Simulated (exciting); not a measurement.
# SiO2 (Quartz): the Si L₂,₃ edge from the Bethe–Salpeter equation, part 2 of 3

How far do the exchange and direct terms reshape the Si L₂,₃ edge of SiO2 (Quartz)?

exciting sodium; X-ray absorption, core-level Bethe-Salpeter equation, exchange and statically screened direct term, Tamm-Dancoff, all-electron LAPW+lo PBEsol.

So far. Step 3 (A richer basis for the empty states): Against the first ground state the total energy moves by -9 meV an atom and the gap by 0.00 eV.

## 4. Screening, kernels and BSE for Si atom 1

The absorber has 4 O at 1.61 Å (tetrahedral, site symmetry 2).

input.xml reads:

```
<input>
  <title>SiO2</title>
  <structure speciespath="." autormt="false" epslat="1.0e-5">
    <crystal>
      <basevect>9.2895156817 0.0000000000 0.0000000000</basevect>
      <basevect>-4.6447578409 8.0449565692 0.0000000000</basevect>
      <basevect>0.0000000000 0.0000000000 10.2217175788</basevect>
    </crystal>
    <species speciesfile="Si.xml" rmt="1.708">
      <atom coord="0.4697000000 0.4697000000 0.0000000000"/>
      <atom coord="0.0000000000 0.5303000000 0.6666666667"/>
      <atom coord="0.5303000000 0.0000000000 0.3333333333"/>
    </species>
    <species speciesfile="O.xml" rmt="1.238">
      <atom coord="0.8538000000 0.2680000000 0.4523333333"/>
      <atom coord="0.7320000000 0.5858000000 0.7856666667"/>
      <atom coord="0.4142000000 0.1462000000 0.1190000000"/>
      <atom coord="0.2680000000 0.8538000000 0.5476666667"/>
      <atom coord="0.5858000000 0.7320000000 0.2143333333"/>
      <atom coord="0.1462000000 0.4142000000 0.8810000000"/>
    </species>
  </structure>
  <groundstate do="skip" xctype="GGA_PBE_SOL" ngridk="3 3 3" rgkmax="6.5" gmaxvr="14" nempty="8" swidth="0.001" maxscl="100" epsengy="1e-5"/>
  <xs xstype="BSE" ngridk="3 3 2" ngridq="3 3 2" vkloff="0.097 0.273 0.493" rgkmax="6.5" nempty="42" gqmax="3" lmaxapwwf="5" lmaxemat="3" broad="0.01654" tevout="true">
    <energywindow intv="3.002 4.642" points="446"/>
    <screening screentype="full" nempty="70"/>
    <BSE xas="true" xasspecies="1" xasatom="1" xasedge="L23" bsetype="singlet" nstlxas="1 38"/>
    <qpointset>
      <qpoint>0 0 0</qpoint>
    </qpointset>
    <plan>
      <doonly task="xsgeneigvec"/>
      <doonly task="writepmatxs"/>
      <doonly task="scrgeneigvec"/>
      <doonly task="scrwritepmat"/>
      <doonly task="screen"/>
      <doonly task="scrcoulint"/>
    </plan>
  </xs>
</input>
```

input.xml for the exchange start (cutoff and plan only) reads:

```
  gqmax="2.5"
  <plan>
    <doonly task="exccoulint"/>
  </plan>
```

input.xml for the last start (plan only) reads:

```
  <plan>
    <doonly task="bse"/>
  </plan>
```

Run with:

```
$ OMP_NUM_THREADS=1 mpirun -n 4 exciting
$ OMP_NUM_THREADS=1 mpirun -n 4 exciting
$ OMP_NUM_THREADS=4 exciting
```

Numbers of over 12 decimals in the logs are rounded to 6 here.

Log:

```text
| EXCITING SODIUM started for task xsgeneigvec ( 301)                          =
One-shot GS runs for BSE calculations
One-shot GS runs for k+qmt/2 grids
Info(xsgeneigvec): Generating eigenvectors for Q-point      1
Info(xsgeneigvec): Generation of eigenvectors finished
| EXCITING SODIUM started for task writepmatxs ( 320)                          =
Info(writepmatxs): Momentum matrix elements finished
| EXCITING SODIUM started for task scrgeneigvec ( 401)                         =
One-shot GS runs for BSE calculations
One-shot GS runs for k+qmt/2 grids
Info(xsgeneigvec): Generating eigenvectors for Q-point      1
Using screening GS parameters.
Info(xsgeneigvec): Generation of eigenvectors finished
| EXCITING SODIUM started for task scrwritepmat ( 420)                         =
Info(writepmatxs): Momentum matrix elements finished
Info(scrwritepmat): Momentum matrix elements for screening finished
| EXCITING SODIUM started for task screen ( 430)                               =
Info(screenlauncher): Calculating screening for unshifted q-grid.
Info(screenlauncher): Number of q points:       8
Info(screenlauncher): lowest (partially)  unoccupied state:     25
Info(screenlauncher): highest (partially) occupied state  :     24
Info(screenlauncher): number of occupied states considered:   24
Info(screenlauncher): number of unoccupied states considered:   71
Info(screenlauncher): Starting loop over q-points
Info(screenlauncher): Screening for unshifted q-grid finished
Info(screenlauncher): Screening finished
| EXCITING SODIUM started for task scrcoulint ( 440)                           =
Info(scrcoulintlauncher): Setting up screened Coulomb interaction matrix W.
Info(scrcoulintlauncher): Using momentum transfer vectors from list :   1 to  1
Info(scrcoulintlauncher): Calculating screened Coulomb interaction matrix W
Info(scrcoulintlauncher): Momentum transfer list index: iqmt=  1
Info(scrcoulintlauncher): Momentum transfer: vqmtl=   0.000   0.000   0.000
Info(scrcoulintlauncher): Calculating RR block of W
Info(scrcoulint): Inspecting occupations...
Info(setranges_modxs): Number of non-reduced k-points:       18
Info(setranges_modxs): Number of states considered:       67
Info(setranges_modxs): Number of (partially) occupied states:       10
Info(setranges_modxs): Highest (partially) occupied states:       24
Info(setranges_modxs): Number of (partially) unoccupied states:       43
Info(setranges_modxs): Lowest (partially) unoccupied states:       25
Info(scrcoulint): Selecting transitions...
Info(select_transitions): Inspecting transitions in the  band interval:
  lowest occupied state:   5
  highest occupied state:  10
  lowest unoccupied state:  25
  highest unoccupied state:  62
  Opening gap with a scissor of:      0.000/H      0.000/eV
Info(select_transitions): Number of participating transitions:    4104
Info(scrcoulint): Size of file SCCLI will be about     0.132460 GB
Info(scrcoulint): Using q-grid
Info(scrcoulint): Number of reduced q-points:      8
Info(scrcoulint): Number of non-reduced q-points:     18
Info(scrcoulint): Calculating W(G1,G2,qr) fourier coefficients
Info(scrcoulint): Calculating W matrix elements
Info(scrcoulintlauncher): Screened coulomb interaction finished for iqmt=   1
| EXCITING SODIUM started for task exccoulint ( 441)                           =
Info(exccoulintlauncher): Setting up exchange interaction matrix V.
Info(exccoulintlauncher): Using momentum transfer vectors from list :   1 to  1
Info(exccoulintlauncher):Calculating exchange interaction matrix V
Info(exccoulintlauncher): Momentum transfer list index: iqmt=  1
Info(exccoulintlauncher): Momentum transfer: vqmtl=   0.000   0.000   0.000
Info(exccoulintlauncher): Calculating RR block of V
Info(exccoulint): Inspecting occupations...
Info(setranges_modxs): Number of non-reduced k-points:       18
Info(setranges_modxs): Number of states considered:       67
Info(setranges_modxs): Number of (partially) occupied states:       10
Info(setranges_modxs): Highest (partially) occupied states:       24
Info(setranges_modxs): Number of (partially) unoccupied states:       43
Info(setranges_modxs): Lowest (partially) unoccupied states:       25
Info(exccoulint): Selecting transitions...
Info(select_transitions): Inspecting transitions in the  band interval:
  lowest occupied state:   5
  highest occupied state:  10
  lowest unoccupied state:  25
  highest unoccupied state:  62
  Opening gap with a scissor of:      0.000/H      0.000/eV
Info(select_transitions): Number of participating transitions:    4104
Info(exccoulint): Size of file EXCLI will be about     0.132460 GB
Info(exccoulint): Generating plane wave matrix elements for momentum transfer iqmt=   1
  Timing (in seconds)	   :     741.876
Info(exccoulint): Generating V matrix elements
Info(exccoulint): Zeroing Coulomb potential at G+qmt index:  1
Info(exccoulintlauncher): Exchange interaction finished for iqmt=   1
| EXCITING SODIUM started for task bse ( 445)                                  =
Info(bselauncher): Init time:    0.438405
Info(bselauncher): Setting up and diagonalizing BSE Hamiltonian.
Info(bselauncher): Using momentum transfer vectors from list :   1 to  1
Info(bselauncher): Distributing qmt-points over   1 processes.
Info(bselauncher): BSE type: singlet
Info(bselauncher): Momentum transfer list index: iqmt=  1
Info(bselauncher): Momentum transfer: vqmtl=   0.000   0.000   0.000
Info(bse): Inspecting occupations...
Info(setranges_modxs): Number of non-reduced k-points:       18
Info(setranges_modxs): Number of states considered:       67
Info(setranges_modxs): Number of (partially) occupied states:       10
Info(setranges_modxs): Highest (partially) occupied states:       24
Info(setranges_modxs): Number of (partially) unoccupied states:       43
Info(setranges_modxs): Lowest (partially) unoccupied states:       25
Info(select_transitions): Inspecting transitions in the  band interval:
  lowest occupied state:   5
  highest occupied state:  10
  lowest unoccupied state:  25
  highest unoccupied state:  62
  Opening gap with a scissor of:      0.000/H      0.000/eV
Info(select_transitions): Number of participating transitions:    4104
Info(bse): Selecting transitions...
Info(bse):bsegap (eV):    94.424422
Info(bse): Assembling BSE matrix
  RR/RA blocks of global BSE-Hamiltonian:
  Size of the Hamiltonian:    4104
  Number of k-points:      18
  Distributing matrix to   1 processes
  Local matrix shape   4104 x  4104
Info(bse): max local RAM needed for BSE matrices ~     0.250978 GB
Info(setup_bse_block): Setting up RR part of hamiltonian
Info(setup_bse_block): Singlet spin state
Info(bse): Diagonalizing RR Hamiltonian (TDA)
Info(bse): Invoking Lapack routine ZHEEVR
      4104 eigen solutions found in the interval:
         i1=       1 i2=    4104
Info(bse): Writing excition energies and oscillator strengths to text file.
Info(makespectrum_dist): Making spectrum using formula for coupling with time reversed AR basis.
Info(makespectrum_dist): Using formalism for vanishing momentum transfer.
Info(writederived): Writing quantities derived from the macroscopic dielectric function.
Info(bselauncher): Spectrum finished for iqmt=  1
Info(bselauncher): All done for BSE type singlet
```

Run time: 20 min. Hardware: 4 MPI ranks of Arm Neoverse V1, shared host.

Wall time by task: xsgeneigvec 57 s, writepmatxs 7.2 s, scrgeneigvec 60 s, scrwritepmat 8.7 s, screen 2.3 min, scrcoulint 2.5 min, exccoulint 12 min, bse 34 s.

The Si L₂,₃ spectrum of Si atom 1 (energy from the Kohn–Sham onset, core level to the lowest empty state found on the meshes used, 93.68 eV; the ground-state mesh sets it, and the shifted mesh has its lowest transition 0.74 eV above it; Im ε scaled to the maximum of the singlet run; cut below the end of the band set):

| E (eV) | isotropic | ε ⊥ c | ε ∥ c |
| --- | --- | --- | --- |
| -6.0 | 0.03 | 0.03 | 0.03 |
| -5.0 | 0.04 | 0.04 | 0.04 |
| -4.0 | 0.07 | 0.07 | 0.07 |
| -3.0 | 0.18 | 0.18 | 0.17 |
| -2.0 | 0.90 | 0.92 | 0.86 |
| -1.0 | 0.84 | 0.86 | 0.82 |
| 0.0 | 0.91 | 0.93 | 0.88 |
| 1.0 | 0.48 | 0.46 | 0.51 |
| 2.0 | 0.39 | 0.39 | 0.39 |
| 3.0 | 0.45 | 0.44 | 0.48 |
| 4.0 | 0.49 | 0.47 | 0.51 |
| 5.0 | 0.60 | 0.60 | 0.59 |
| 6.0 | 0.84 | 0.90 | 0.74 |
| 7.0 | 0.62 | 0.62 | 0.63 |
| 8.0 | 0.44 | 0.40 | 0.50 |
| 9.0 | 0.38 | 0.36 | 0.43 |
| 10.0 | 0.38 | 0.36 | 0.40 |
| 11.0 | 0.34 | 0.35 | 0.33 |
| 12.0 | 0.31 | 0.33 | 0.27 |
| 13.0 | 0.33 | 0.35 | 0.30 |
| 14.0 | 0.35 | 0.35 | 0.34 |
| 15.0 | 0.34 | 0.34 | 0.34 |
| 16.0 | 0.35 | 0.35 | 0.35 |
| 17.0 | 0.31 | 0.32 | 0.30 |

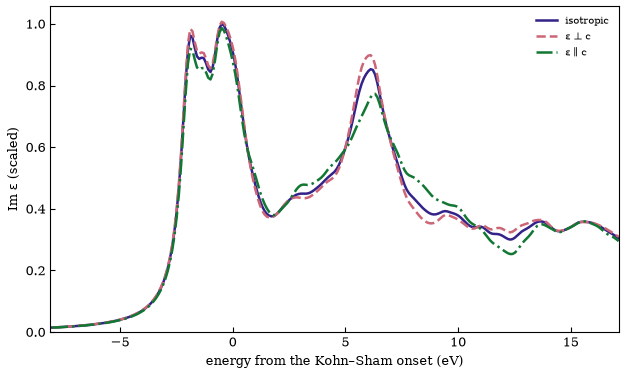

The Si L₂,₃ edge of Si atom 1.

Maxima (height): -1.9 eV (0.96), -0.5 eV (1.00), 6.1 eV (0.85), 13.6 eV (0.36) and 15.5 eV (0.36).

The Hamiltonian has 4104 rows. The lowest groups of eigenvalues and the brightest ones, on the scale above (the program counts from the shifted mesh's onset, 0.74 eV higher). Core spinors bring spin-forbidden partners, so dark means forbidden by spin or by symmetry, and the shifted mesh splits states that symmetry would keep together:

| energy (eV) | states within 10 meV | relative strength |
| --- | --- | --- |
| -1.937 | 2 | 0.24 |
| -1.924 | 2 | 1.00 |
| -1.292 | 2 | 0.70 |
| -0.769 | 1 | 0.0037 |
| -0.650 | 2 | 0.076 |
| -0.630 | 1 | 0.26 |
| -0.609 | 2 | 0.23 |
| -0.224 | 2 | 0.14 |
| 0.031 | 2 | 0.19 |

## 5. Independent particles

Edit input.xml of step 4 so:

```diff
@@ -26,3 +26,3 @@
     <screening screentype="full" nempty="70"/>
-    <BSE xas="true" xasspecies="1" xasatom="1" xasedge="L23" bsetype="singlet" nstlxas="1 38"/>
+    <BSE xas="true" xasspecies="1" xasatom="1" xasedge="L23" bsetype="IP" nstlxas="1 38"/>
     <qpointset>
@@ -31,8 +31,3 @@
     <plan>
-      <doonly task="xsgeneigvec"/>
-      <doonly task="writepmatxs"/>
-      <doonly task="scrgeneigvec"/>
-      <doonly task="scrwritepmat"/>
-      <doonly task="screen"/>
-      <doonly task="scrcoulint"/>
+      <doonly task="bse"/>
     </plan>
```

Run with:

```
$ OMP_NUM_THREADS=4 exciting
```

Log:

```text
| EXCITING SODIUM started for task bse ( 445)                                  =
Info(bselauncher): Init time:    0.452867
Info(bselauncher): Setting up and diagonalizing BSE Hamiltonian.
Info(bselauncher): Using momentum transfer vectors from list :   1 to  1
Info(bselauncher): Distributing qmt-points over   1 processes.
Info(bselauncher): BSE type: IP
Info(bselauncher): Momentum transfer list index: iqmt=  1
Info(bselauncher): Momentum transfer: vqmtl=   0.000   0.000   0.000
Info(bse): Inspecting occupations...
Info(setranges_modxs): Number of non-reduced k-points:       18
[...]
highest unoccupied state:  62
  Opening gap with a scissor of:      0.000/H      0.000/eV
Info(select_transitions): Number of participating transitions:    4104
Info(bse): Selecting transitions...
Info(bse):bsegap (eV):    94.424422
Info(bse): IP requested, nothing much to do
Info(bse): Writing excition energies and oscillator strengths to text file.
Info(makespectrum_dist): Making spectrum using formula for coupling with time reversed AR basis.
Info(makespectrum_dist): Using formalism for vanishing momentum transfer.
Info(writederived): Writing quantities derived from the macroscopic dielectric function.
Info(bselauncher): Spectrum finished for iqmt=  1
Info(bselauncher): All done for BSE type IP
```

Wall time 1.5 s (4 threads).

Maxima (height): 6.4 eV (0.70), 9.7 eV (0.70), 11.4 eV (0.61), 13.3 eV (0.50) and 15.3 eV (0.59). Against the singlet run the r.m.s. difference is 71 %. Moving the earlier curve by +6.1 eV leaves 32 %. The highest maximum lies at 6.4 eV (0.70), against -0.5 eV (1.00).

## 6. Exchange alone

Edit input.xml of step 5 so:

```diff
@@ -26,3 +26,3 @@
     <screening screentype="full" nempty="70"/>
-    <BSE xas="true" xasspecies="1" xasatom="1" xasedge="L23" bsetype="IP" nstlxas="1 38"/>
+    <BSE xas="true" xasspecies="1" xasatom="1" xasedge="L23" bsetype="RPA" nstlxas="1 38"/>
     <qpointset>
```

Run with:

```
$ OMP_NUM_THREADS=4 exciting
```

Log:

```text
| EXCITING SODIUM started for task bse ( 445)                                  =
Info(bselauncher): Init time:    0.448536
Info(bselauncher): Setting up and diagonalizing BSE Hamiltonian.
Info(bselauncher): Using momentum transfer vectors from list :   1 to  1
Info(bselauncher): Distributing qmt-points over   1 processes.
Info(bselauncher): BSE type: RPA
Info(bselauncher): Momentum transfer list index: iqmt=  1
Info(bselauncher): Momentum transfer: vqmtl=   0.000   0.000   0.000
Info(bse): Inspecting occupations...
Info(setranges_modxs): Number of non-reduced k-points:       18
[...]
Info(setup_bse_block): Setting up RR part of hamiltonian
Info(setup_bse_block): Using RPA approximation
Info(bse): Diagonalizing RR Hamiltonian (TDA)
Info(bse): Invoking Lapack routine ZHEEVR
      4104 eigen solutions found in the interval:
         i1=       1 i2=    4104
Info(bse): Writing excition energies and oscillator strengths to text file.
Info(makespectrum_dist): Making spectrum using formula for coupling with time reversed AR basis.
Info(makespectrum_dist): Using formalism for vanishing momentum transfer.
Info(writederived): Writing quantities derived from the macroscopic dielectric function.
Info(bselauncher): Spectrum finished for iqmt=  1
Info(bselauncher): All done for BSE type RPA
```

The job ended after 34 s (4 threads).

Maxima (height): 6.4 eV (0.68), 9.7 eV (0.69), 11.5 eV (0.60), 13.3 eV (0.50) and 15.3 eV (0.60). The spectrum differs from the independent-particle run by 3 % r.m.s. The highest maximum lies at 9.7 eV (0.69), against 6.4 eV (0.70).

## 7. Another input

In this try the input is made faulty on purpose, to show what that does.

Edit input.xml of step 6 so:

```diff
@@ -23,6 +23,6 @@
   <groundstate do="skip" xctype="GGA_PBE_SOL" ngridk="3 3 3" rgkmax="6.5" gmaxvr="14" nempty="8" swidth="0.001" maxscl="100" epsengy="1e-5"/>
-  <xs xstype="BSE" ngridk="3 3 2" ngridq="3 3 2" vkloff="0.097 0.273 0.493" rgkmax="6.5" nempty="42" gqmax="3" lmaxapwwf="5" lmaxemat="3" broad="0.01654" tevout="true">
+  <xs xstype="BSE" ngridk="3 3 2" ngridq="3 3 2" vkloff="0.097 0.273 0.493" rgkmax="6.5" nempty="42" gqmax="0.6" lmaxapwwf="5" lmaxemat="3" broad="0.01654" tevout="true">
     <energywindow intv="3.002 4.642" points="446"/>
     <screening screentype="full" nempty="70"/>
-    <BSE xas="true" xasspecies="1" xasatom="1" xasedge="L23" bsetype="RPA" nstlxas="1 38"/>
+    <BSE xas="true" xasspecies="1" xasatom="1" xasedge="L23" bsetype="singlet" nstlxas="1 38"/>
     <qpointset>
@@ -31,3 +31,6 @@
     <plan>
-      <doonly task="bse"/>
+      <doonly task="xsgeneigvec"/>
+      <doonly task="screen"/>
+      <doonly task="scrcoulint"/>
+      <doonly task="exccoulint"/>
     </plan>
```

input.xml for the last start (plan only) reads:

```
  <plan>
    <doonly task="bse"/>
  </plan>
```

Run with:

```
$ OMP_NUM_THREADS=1 mpirun -n 4 exciting
$ OMP_NUM_THREADS=4 exciting
```

Log:

```text
| EXCITING SODIUM started for task xsgeneigvec ( 301)                          =
One-shot GS runs for BSE calculations
One-shot GS runs for k+qmt/2 grids
Info(xsgeneigvec): Generating eigenvectors for Q-point      1
Info(xsgeneigvec): Generation of eigenvectors finished
| EXCITING SODIUM started for task screen ( 430)                               =
Info(screenlauncher): Calculating screening for unshifted q-grid.
Info(screenlauncher): Number of q points:       8
Info(screenlauncher): lowest (partially)  unoccupied state:     25
[...]
Info(setup_bse_block): Setting up RR part of hamiltonian
Info(setup_bse_block): Singlet spin state
Info(bse): Diagonalizing RR Hamiltonian (TDA)
Info(bse): Invoking Lapack routine ZHEEVR
      4104 eigen solutions found in the interval:
         i1=       1 i2=    4104
Info(bse): Writing excition energies and oscillator strengths to text file.
Info(makespectrum_dist): Making spectrum using formula for coupling with time reversed AR basis.
Info(makespectrum_dist): Using formalism for vanishing momentum transfer.
Info(writederived): Writing quantities derived from the macroscopic dielectric function.
Info(bselauncher): Spectrum finished for iqmt=  1
Info(bselauncher): All done for BSE type singlet
```

The job ended after 4.2 min (4 MPI ranks).

The input has a fault: the cutoff of the kernels is far too low. Against the singlet run the r.m.s. difference is 57 %. Moving the earlier curve by +2.6 eV leaves 28 %. The highest maximum lies at 1.3 eV (0.94), against -0.5 eV (1.00). The first bright state moves from -1.94 to -1.01 eV. The kernels miss the short-range part of the Coulomb interaction, its components above their cutoff.

| E (eV) | first run | this run |
| --- | --- | --- |
| -6.0 | 0.03 | 0.01 |
| -5.0 | 0.04 | 0.02 |
| -4.0 | 0.07 | 0.02 |
| -3.0 | 0.18 | 0.04 |
| -2.0 | 0.90 | 0.07 |
| -1.0 | 0.84 | 0.23 |
| 0.0 | 0.91 | 0.31 |
| 1.0 | 0.48 | 0.88 |
| 2.0 | 0.39 | 0.74 |
| 3.0 | 0.45 | 0.59 |
| 4.0 | 0.49 | 0.60 |
| 5.0 | 0.60 | 0.56 |
| 6.0 | 0.84 | 0.58 |
| 7.0 | 0.62 | 0.73 |
| 8.0 | 0.44 | 0.59 |
| 9.0 | 0.38 | 0.50 |
| 10.0 | 0.38 | 0.49 |
| 11.0 | 0.34 | 0.45 |
| 12.0 | 0.31 | 0.43 |
| 13.0 | 0.33 | 0.44 |
| 14.0 | 0.35 | 0.48 |
| 15.0 | 0.34 | 0.42 |
| 16.0 | 0.35 | 0.47 |
| 17.0 | 0.31 | 0.43 |

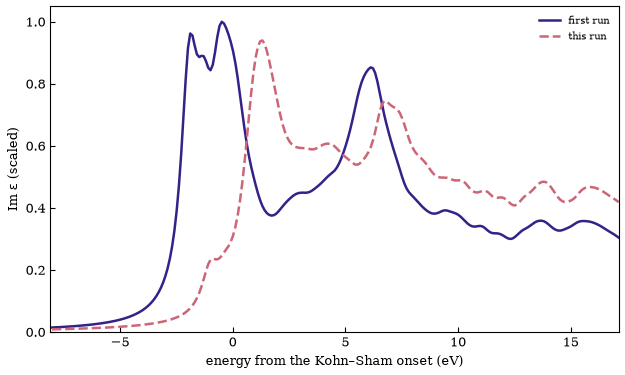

This run beside the first singlet run.

[end of part 2 of 3]

[Banner, clock and machine lines of the logs are left out without a mark of their own.]

[Logs are printed without paths, hosts, clocks, repeated set-up lines and the standing remarks that a program may print on its own settings, such as how far it seeks lower states.]

[Hosts, paths, dates, database ids (printed as entryN), source tags and the programs' standing remarks are cut or masked in the printed files.]
